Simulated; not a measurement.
# The refractive index n and extinction coefficient k of BN

BN (space group P6₃mc, No. 186); a = 2.536 Å and c = 4.199 Å. The response was computed with PBE, for independent particles, on a mesh of 6 × 6 × 3 k-points, with Gaussian lines of 0.25 eV full width. The curves follow from the dielectric function for the field across the optic axis.

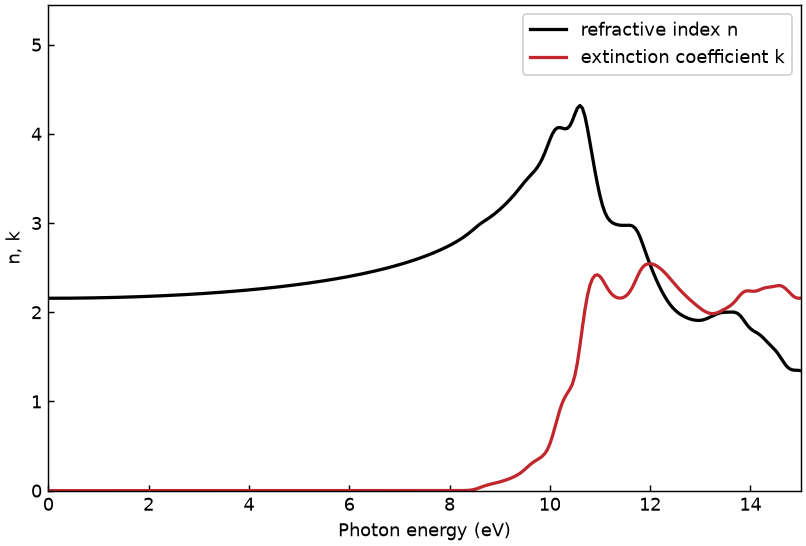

Far below the gap n is 2.16, and at 3 eV it has grown to 2.21. The smallest vertical gap on the mesh is 8.39 eV. n is largest at 10.6 eV, with 4.32.

Weak waves in the curves can still stem from the k-mesh. Excitons, which would raise the index near the gap, are left out. Local fields are left out too. The smallest gap of all, 5.42 eV on the mesh, is indirect; the weak absorption that sets in there needs phonons and is missing here. PBE as a rule gives too small a gap, and with it too large a refractive index. BN forms this wurtzite structure only under pressure.

The run (SCF and optical response, PBE, BN, 4 atoms, k-mesh 10×10×5, cutoff 420 eV, dense mesh 6×6×3) took 2.9 s on 4 threads of Arm Neoverse V2, shared host.
